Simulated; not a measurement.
# Relaxation around Ag on the Zn site in ZnO

Ag on the Zn site in ZnO, a crystal with space group P6₃mc: neutral, in a supercell of 72 atoms whose total spin moment was set to 1 μB. The atoms were relaxed with r²SCAN.

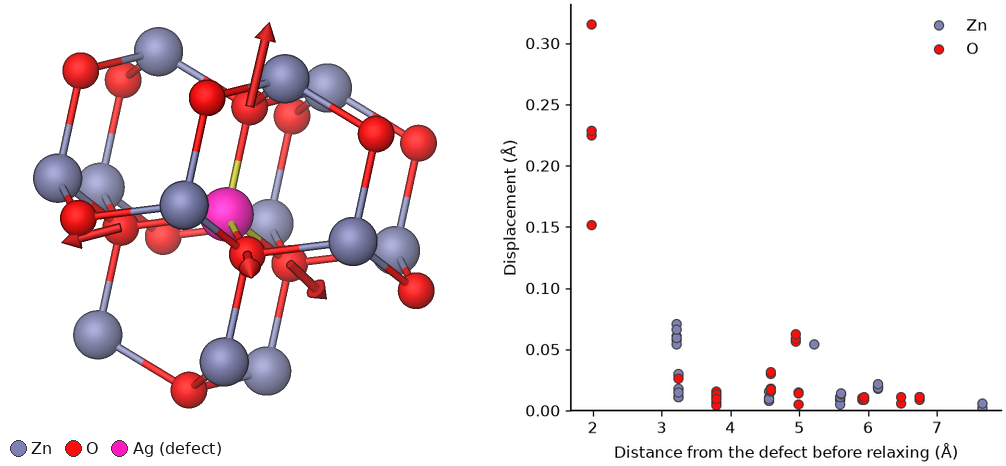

Left: the surroundings of the defect before relaxing, with arrows 5 times as long as the displacements. Right: how far each other atom moves.

The nearest neighbours of the Ag atom are four O. Their distance from it grows from 1.97 to 2.20 Å on average. They don't all do so alike: afterwards they lie between 2.14 and 2.23 Å away. The largest displacement of another atom is 0.32 Å; beyond 4.9 Å, half the shortest distance between a defect and its periodic image, no atom moves by more than 0.07 Å.

Run time: 7.3 min on 8 threads of Arm Neoverse V1, shared host (relaxation of atoms, r2SCAN, spin-polarised, Zn35AgO36, 72 atoms, k-mesh 1×1×1, cutoff 500 eV).
